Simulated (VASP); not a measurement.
## In₁₅PbO₂₄ (charge −1): efg calculation (part 1 of 5)

In₁₅PbO₂₄ (defect cell, 40 atoms in the cell, total charge −1), computed with Kohn-Sham DFT of a periodic cell, PBE, VASP PAW PBE potentials, recommended, no spin polarisation (VASP 6.6.1).

The structure derives from an entry of the Crystallography Open Database.

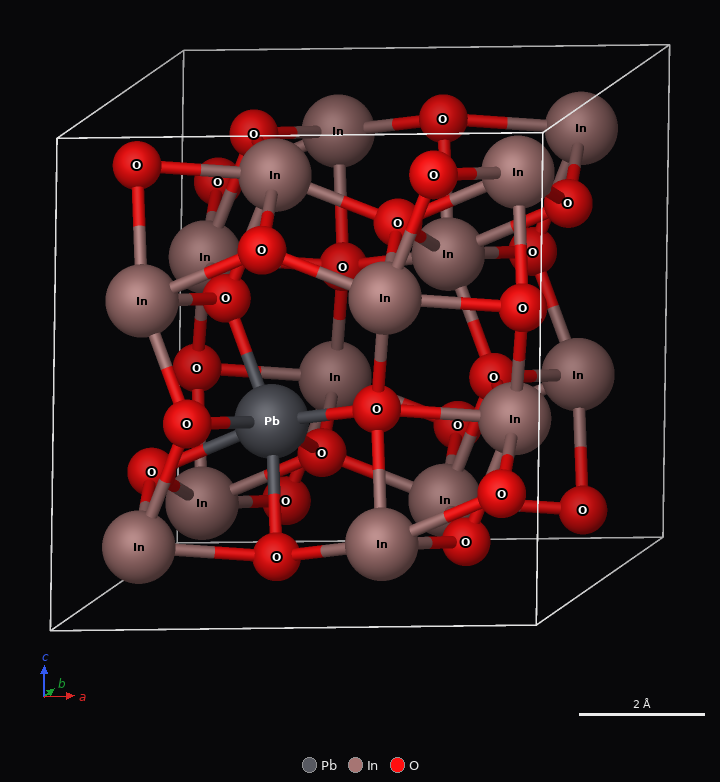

Fig. 1: The input geometry (ball-and-stick view of the cell of the calculation, seen slightly off an axis). Near neighbours in the crystal (not all of them lie inside the picture): Pb has 6 O at 2.12 to 2.26 Å; In has 6 O at 2.12 to 2.26 Å; O has 4 In at 2.12 to 2.26 Å; O has 3 In at 2.12 to 2.26 Å and 1 Pb at 2.12 to 2.26 Å.

## INCAR
```
SYSTEM = In15PbO24
ALGO     = Fast           ! electronic algorithm
EDIFF    = 1E-8           ! SCF threshold, eV
ENCUT    = 520            ! plane-wave cutoff, eV
GGA      = PE             ! functional
ISIF     = 2              ! what is computed and relaxed
ISMEAR   = -1             ! smearing method
LASPH    = .TRUE.         ! aspherical terms in the spheres
LCHARG   = .FALSE.        ! write CHGCAR
LEFG     = .TRUE.       
LREAL    = Auto         
LWAVE    = .FALSE.        ! write WAVECAR
NBANDS   = 202            ! bands
NELECT   = 354.0        
NELM     = 80             ! most SCF steps
PREC     = Accurate       ! precision mode
SIGMA    = 0.01           ! smearing width, eV
```

## KPOINTS
```
k-points
0
G
  3 3 3
  0 0 0
```

## POSCAR
```
In15PbO24
1.0
   -5.4870000000     -3.1679209270      4.8366666667
    5.4870000000     -3.1679209270      4.8366666667
    0.0000000000      6.3358418540      4.8366666667
Pb In O
1 15 24
Direct
    0.3573100000      0.3573100000      0.3573100000
    0.8573100000      0.8573100000      0.3573100000
    0.8573100000      0.3573100000      0.8573100000
    0.3573100000      0.8573100000      0.8573100000
    0.1426900000      0.1426900000      0.1426900000
    0.6426900000      0.6426900000      0.1426900000
    0.6426900000      0.1426900000      0.6426900000
    0.1426900000      0.6426900000      0.6426900000
    0.6426900000      0.6426900000      0.6426900000
    0.1426900000      0.1426900000      0.6426900000
    0.1426900000      0.6426900000      0.1426900000
    0.6426900000      0.1426900000      0.1426900000
    0.8573100000      0.8573100000      0.8573100000
    0.3573100000      0.3573100000      0.8573100000
    0.3573100000      0.8573100000      0.3573100000
    0.8573100000      0.3573100000      0.3573100000
    0.6010000000      0.3990000000      0.7500000000
    0.1010000000      0.8990000000      0.7500000000
    0.1010000000      0.3990000000      0.2500000000
    0.6010000000      0.8990000000      0.2500000000
    0.7500000000      0.6010000000      0.3990000000
    0.2500000000      0.1010000000      0.3990000000
    0.2500000000      0.6010000000      0.8990000000
    0.7500000000      0.1010000000      0.8990000000
    0.3990000000      0.7500000000      0.6010000000
    0.8990000000      0.2500000000      0.6010000000
    0.8990000000      0.7500000000      0.1010000000
    0.3990000000      0.2500000000      0.1010000000
    0.3990000000      0.6010000000      0.2500000000
    0.8990000000      0.1010000000      0.2500000000
    0.8990000000      0.6010000000      0.7500000000
    0.3990000000      0.1010000000      0.7500000000
    0.2500000000      0.3990000000      0.6010000000
    0.7500000000      0.8990000000      0.6010000000
    0.7500000000      0.3990000000      0.1010000000
    0.2500000000      0.8990000000      0.1010000000
    0.6010000000      0.2500000000      0.3990000000
    0.1010000000      0.7500000000      0.3990000000
    0.1010000000      0.2500000000      0.8990000000
    0.6010000000      0.7500000000      0.8990000000
```

Run on 1 thread of Intel Xeon (Granite Rapids), 192 GiB of memory available, shared host.

Run as:
```bash
cat potpaw_PBE.64/Pb_d/POTCAR potpaw_PBE.64/In_d/POTCAR potpaw_PBE.64/O/POTCAR > POTCAR
mpirun -np 1 vasp_std > vasp.out
```

## OSZICAR
```
N       E                     dE             d eps       ncg     rms          rms(c)
DAV:   1     0.671555210390E+04    0.67156E+04   -0.14855E+05  2424   0.254E+03
DAV:   2     0.165193024684E+04   -0.50636E+04   -0.49187E+04  2424   0.790E+02
DAV:   3     0.163507897513E+02   -0.16356E+04   -0.15545E+04  2538   0.362E+02
DAV:   4    -0.242754590386E+03   -0.25911E+03   -0.25452E+03  3262   0.145E+02
DAV:   5    -0.252330000302E+03   -0.95754E+01   -0.94576E+01  3232   0.322E+01    0.455E+01
RMM:   6    -0.209987845807E+03    0.42342E+02   -0.18723E+02  3374   0.289E+01    0.192E+01
RMM:   7    -0.211298336286E+03   -0.13105E+01   -0.23851E+01  3460   0.115E+01    0.101E+01
RMM:   8    -0.210976355397E+03    0.32198E+00   -0.28895E+00  3318   0.508E+00    0.256E+00
RMM:   9    -0.210995952999E+03   -0.19598E-01   -0.64179E-01  3987   0.224E+00    0.110E+00
RMM:  10    -0.211009697595E+03   -0.13745E-01   -0.30652E-01  3904   0.107E+00    0.865E-01
RMM:  11    -0.211006335822E+03    0.33618E-02   -0.32020E-02  3403   0.588E-01    0.344E-01
RMM:  12    -0.211004794462E+03    0.15414E-02   -0.17619E-02  3559   0.319E-01    0.245E-01
RMM:  13    -0.211005136803E+03   -0.34234E-03   -0.41311E-03  4119   0.149E-01    0.226E-01
RMM:  14    -0.211005375274E+03   -0.23847E-03   -0.20793E-03  3767   0.102E-01    0.916E-02
RMM:  15    -0.211005165705E+03    0.20957E-03   -0.57836E-04  3344   0.668E-02    0.332E-02
RMM:  16    -0.211005168956E+03   -0.32507E-05   -0.23357E-04  3854   0.318E-02    0.116E-02
RMM:  17    -0.211005173131E+03   -0.41751E-05   -0.33457E-05  4113   0.133E-02    0.122E-02
RMM:  18    -0.211005173785E+03   -0.65417E-06   -0.69618E-06  4132   0.525E-03    0.136E-02
RMM:  19    -0.211005173681E+03    0.10433E-06   -0.17226E-06  3849   0.278E-03    0.144E-02
RMM:  20    -0.211005173196E+03    0.48463E-06   -0.12071E-05  3782   0.634E-03    0.118E-02
RMM:  21    -0.211005172964E+03    0.23240E-06   -0.62464E-07  2991   0.208E-03    0.119E-02
RMM:  22    -0.211005173054E+03   -0.90346E-07   -0.23766E-07  3086   0.106E-03    0.120E-02
RMM:  23    -0.211005173050E+03    0.43947E-08   -0.40875E-08  2245   0.594E-04
   1 F= -.21100517E+03 E0= -.21100517E+03  d E =-.149455E-10
```

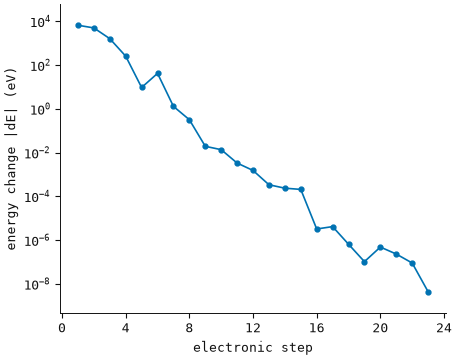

Fig. 2: Convergence of the self-consistent field: energy change |dE| against the electronic step. It takes 23 electronic steps. The density is held fixed in the first few steps, and dE rises again when its update begins.

## Parts of OUTCAR
```
SYSTEM = In15PbO24
   EDIFF = 1E-8
   ENCUT = 520
   GGA = PE
   ISIF = 2
   ISMEAR = -1
   LASPH = .TRUE.
   LREAL = Auto
   NELECT = 354.0
   NELM = 80
   PREC = Accurate

 ion  position               nearest neighbor table
   1  0.357  0.357  0.357-  33 2.12  29 2.12  37 2.12  28 2.26  22 2.26  19 2.26   5 3.11  10 3.24
                            11 3.24  12 3.24   6 3.61   8 3.61   7 3.61  14 3.99  14 3.99  16 3.99
   2  0.857  0.857  0.357-  34 2.12  30 2.12  38 2.12  27 2.26  21 2.26  20 2.26   6 3.11   9 3.24
                            11 3.24  12 3.24   5 3.61   8 3.61   7 3.61  13 3.99  13 3.99  16 3.99
   3  0.857  0.357  0.857-  35 2.12  31 2.12  39 2.12  26 2.26  24 2.26  17 2.26   7 3.11  12 3.24
                            10 3.24   9 3.24   8 3.61   6 3.61   5 3.61  16 3.99  16 3.99  13 3.99
   4  0.357  0.857  0.857-  36 2.12  32 2.12  40 2.12  25 2.26  23 2.26  18 2.26   8 3.11  11 3.24
                            10 3.24   9 3.24   7 3.61   6 3.61   5 3.61  15 3.99  15 3.99  13 3.99
   5  0.143  0.143  0.143-  39 2.12  30 2.12  36 2.12  28 2.26  22 2.26  19 2.26   1 3.11  14 3.24
                            15 3.24  16 3.24   2 3.61   4 3.61   3 3.61  10 3.99  10 3.99  11 3.99
   6  0.643  0.643  0.143-  40 2.12  29 2.12  35 2.12  27 2.26  21 2.26  20 2.26   2 3.11  13 3.24
                            15 3.24  16 3.24   1 3.61   4 3.61   3 3.61   9 3.99   9 3.99  11 3.99
   7  0.643  0.143  0.643-  37 2.12  32 2.12  34 2.12  26 2.26  24 2.26  17 2.26   3 3.11  16 3.24
                            14 3.24  13 3.24   4 3.61   2 3.61   1 3.61  12 3.99  12 3.99  10 3.99
   8  0.143  0.643  0.643-  38 2.12  31 2.12  33 2.12  25 2.26  23 2.26  18 2.26   4 3.11  15 3.24
                            14 3.24  13 3.24   3 3.61   2 3.61   1 3.61  11 3.99  11 3.99  10 3.99
   9  0.643  0.643  0.643-  21 2.12  17 2.12  25 2.12  34 2.26  40 2.26  31 2.26  13 3.11   2 3.24
                             4 3.24   3 3.24  14 3.61  15 3.61  16 3.61   6 3.99   6 3.99   8 3.99
  10  0.143  0.143  0.643-  22 2.12  18 2.12  26 2.12  33 2.26  39 2.26  32 2.26  14 3.11   1 3.24
                             4 3.24   3 3.24  13 3.61  15 3.61  16 3.61   5 3.99   5 3.99   8 3.99
  11  0.143  0.643  0.143-  23 2.12  19 2.12  27 2.12  36 2.26  38 2.26  29 2.26  15 3.11   4 3.24
                             1 3.24   2 3.24  16 3.61  13 3.61  14 3.61   8 3.99   8 3.99   5 3.99
  12  0.643  0.143  0.143-  24 2.12  20 2.12  28 2.12  35 2.26  37 2.26  30 2.26  16 3.11   3 3.24
                             1 3.24   2 3.24  15 3.61  13 3.61  14 3.61   7 3.99   7 3.99   5 3.99
  13  0.857  0.857  0.857-  27 2.12  18 2.12  24 2.12  34 2.26  40 2.26  31 2.26   9 3.11   6 3.24
                             8 3.24   7 3.24  10 3.61  11 3.61  12 3.61   2 3.99   2 3.99   3 3.99
  14  0.357  0.357  0.857-  28 2.12  17 2.12  23 2.12  33 2.26  39 2.26  32 2.26  10 3.11   5 3.24
                             8 3.24   7 3.24   9 3.61  11 3.61  12 3.61   1 3.99   1 3.99   3 3.99
  15  0.357  0.857  0.357-  25 2.12  20 2.12  22 2.12  36 2.26  38 2.26  29 2.26  11 3.11   8 3.24
                             5 3.24   6 3.24  12 3.61   9 3.61  10 3.61   4 3.99   4 3.99   2 3.99
  16  0.857  0.357  0.357-  26 2.12  19 2.12  21 2.12  35 2.26  37 2.26  30 2.26  12 3.11   7 3.24
                             5 3.24   6 3.24  11 3.61   9 3.61  10 3.61   3 3.99   3 3.99   2 3.99
  17  0.601  0.399  0.750-   9 2.12  14 2.12   3 2.26   7 2.26
  18  0.101  0.899  0.750-  10 2.12  13 2.12   4 2.26   8 2.26
  19  0.101  0.399  0.250-  11 2.12  16 2.12   1 2.26   5 2.26
  20  0.601  0.899  0.250-  12 2.12  15 2.12   2 2.26   6 2.26
  21  0.750  0.601  0.399-   9 2.12  16 2.12   2 2.26   6 2.26
  22  0.250  0.101  0.399-  10 2.12  15 2.12   1 2.26   5 2.26
  23  0.250  0.601  0.899-  11 2.12  14 2.12   4 2.26   8 2.26
  24  0.750  0.101  0.899-  12 2.12  13 2.12   3 2.26   7 2.26
  25  0.399  0.750  0.601-  15 2.12   9 2.12   4 2.26   8 2.26
  26  0.899  0.250  0.601-  16 2.12  10 2.12   3 2.26   7 2.26
  27  0.899  0.750  0.101-  13 2.12  11 2.12   2 2.26   6 2.26
  28  0.399  0.250  0.101-  14 2.12  12 2.12   1 2.26   5 2.26
  29  0.399  0.601  0.250-   1 2.12   6 2.12  11 2.26  15 2.26
  30  0.899  0.101  0.250-   2 2.12   5 2.12  12 2.26  16 2.26
  31  0.899  0.601  0.750-   3 2.12   8 2.12   9 2.26  13 2.26
  32  0.399  0.101  0.750-   4 2.12   7 2.12  10 2.26  14 2.26
  33  0.250  0.399  0.601-   1 2.12   8 2.12  10 2.26  14 2.26
  34  0.750  0.899  0.601-   2 2.12   7 2.12   9 2.26  13 2.26
  35  0.750  0.399  0.101-   3 2.12   6 2.12  12 2.26  16 2.26
  36  0.250  0.899  0.101-   4 2.12   5 2.12  11 2.26  15 2.26
  37  0.601  0.250  0.399-   7 2.12   1 2.12  12 2.26  16 2.26
  38  0.101  0.750  0.399-   8 2.12   2 2.12  11 2.26  15 2.26
  39  0.101  0.250  0.899-   5 2.12   3 2.12  10 2.26  14 2.26
  40  0.601  0.750  0.899-   6 2.12   4 2.12   9 2.26  13 2.26

  LATTYP: Found a trigonal (rhomboedric) cell.
 ALAT       =     7.9709620777
 COS(alpha) =     0.0522835256

  Lattice vectors:

 A1 = (  -5.4870000000,  -3.1679209270,   4.8366666667)
 A2 = (   5.4870000000,  -3.1679209270,   4.8366666667)
 A3 = (   0.0000000000,   6.3358418540,   4.8366666667)

Analysis of symmetry for initial positions (statically):
=====================================================================
 Subroutine PRICEL returns:
 Original cell was already a primitive cell.

 Routine SETGRP: Setting up the symmetry group for a
 trigonal (rhombohedral) supercell.

 Subroutine GETGRP returns: Found  3 space group operations
 (whereof  3 operations were pure point group operations)
 out of a pool of 12 trial point group operations.

The static configuration has the point symmetry C_3 .

Analysis of symmetry for dynamics (positions and initial velocities):
=====================================================================
 Subroutine PRICEL returns:
 Original cell was already a primitive cell.

 Routine SETGRP: Setting up the symmetry group for a
 trigonal (rhombohedral) supercell.

 Subroutine GETGRP returns: Found  3 space group operations
 (whereof  3 operations were pure point group operations)
 out of a pool of 12 trial point group operations.

The dynamic configuration has the point symmetry C_3 .

 Subroutine INISYM returns: Found  3 space group operations
 (whereof  3 operations are pure point group operations),
 and found     1 'primitive' translations

----------------------------------------------------------------------------------------

                                     Primitive cell

  volume of cell :     504.4367

  direct lattice vectors                    reciprocal lattice vectors
    -5.487000000 -3.167920927  4.836666667    -0.091124476 -0.052610741  0.068917988
     5.487000000 -3.167920927  4.836666667     0.091124476 -0.052610741  0.068917988
     0.000000000  6.335841854  4.836666667     0.000000000  0.105221482  0.068917988

  length of vectors
     7.970962078  7.970962078  7.970962078     0.125782547  0.125782547  0.125782547

  position of ions in fractional coordinates (direct lattice)
     0.357310000  0.357310000  0.357310000
     0.857310000  0.857310000  0.357310000
     0.857310000  0.357310000  0.857310000
     0.357310000  0.857310000  0.857310000
     0.142690000  0.142690000  0.142690000
     0.642690000  0.642690000  0.142690000
     0.642690000  0.142690000  0.642690000
     0.142690000  0.642690000  0.642690000
     0.642690000  0.642690000  0.642690000
     0.142690000  0.142690000  0.642690000
     0.142690000  0.642690000  0.142690000
     0.642690000  0.142690000  0.142690000
     0.857310000  0.857310000  0.857310000
     0.357310000  0.357310000  0.857310000
     0.357310000  0.857310000  0.357310000
     0.857310000  0.357310000  0.357310000
     0.601000000  0.399000000  0.750000000
     0.101000000  0.899000000  0.750000000
     0.101000000  0.399000000  0.250000000
     0.601000000  0.899000000  0.250000000
     0.750000000  0.601000000  0.399000000
     0.250000000  0.101000000  0.399000000
     0.250000000  0.601000000  0.899000000
     0.750000000  0.101000000  0.899000000
     0.399000000  0.750000000  0.601000000
     0.899000000  0.250000000  0.601000000
     0.899000000  0.750000000  0.101000000
     0.399000000  0.250000000  0.101000000
     0.399000000  0.601000000  0.250000000
     0.899000000  0.101000000  0.250000000
     0.899000000  0.601000000  0.750000000
     0.399000000  0.101000000  0.750000000
     0.250000000  0.399000000  0.601000000
     0.750000000  0.899000000  0.601000000
     0.750000000  0.399000000  0.101000000
     0.250000000  0.899000000  0.101000000
     0.601000000  0.250000000  0.399000000
     0.101000000  0.750000000  0.399000000
     0.101000000  0.250000000  0.899000000
     0.601000000  0.750000000  0.899000000

  ion indices of the primitive-cell ions
   primitive index   ion index
                 1           1
                 2           2
                 3           3
                 4           4
                 5           5
                 6           6
                 7           7
                 8           8
                 9           9
                10          10
                11          11
                12          12
                13          13
                14          14
                15          15
                16          16
                17          17
                18          18
                19          19
                20          20
                21          21
                22          22
                23          23
                24          24
                25          25
                26          26
                27          27
                28          28
                29          29
                30          30
                31          31
                32          32
                33          33
                34          34
                35          35
                36          36
                37          37
                38          38
                39          39
                40          40

----------------------------------------------------------------------------------------

 KPOINTS: k-points

Automatic generation of k-mesh.
 Grid dimensions read from file:
 generate k-points for:    3    3    3

 Generating k-lattice:

  Cartesian coordinates                     Fractional coordinates (reciprocal lattice)
    -0.030374825 -0.017536914  0.022972663     0.333333333 -0.000000000 -0.000000000
     0.030374825 -0.017536914  0.022972663    -0.000000000  0.333333333 -0.000000000
     0.000000000  0.035073827  0.022972663    -0.000000000 -0.000000000  0.333333333

  Length of vectors
     0.041927516  0.041927516  0.041927516

  Shift w.r.t. Gamma in fractional coordinates (k-lattice)
     0.000000000  0.000000000  0.000000000

 Subroutine IBZKPT returns following result:
 ===========================================

 Found      6 irreducible k-points:

 Following reciprocal coordinates:
            Coordinates               Weight
  0.000000  0.000000  0.000000      1.000000
  0.333333 -0.000000  0.000000      6.000000
  0.333333  0.333333  0.000000      6.000000
 -0.333333  0.333333  0.000000      6.000000
  0.333333  0.333333  0.333333      2.000000
 -0.333333  0.333333  0.333333      6.000000
```

The VASP run behind this (40 atoms in its input) took 15 min of wall time on one MPI rank of Intel Xeon 6975P-C (Granite Rapids). The machine was shared, so the time is rough.
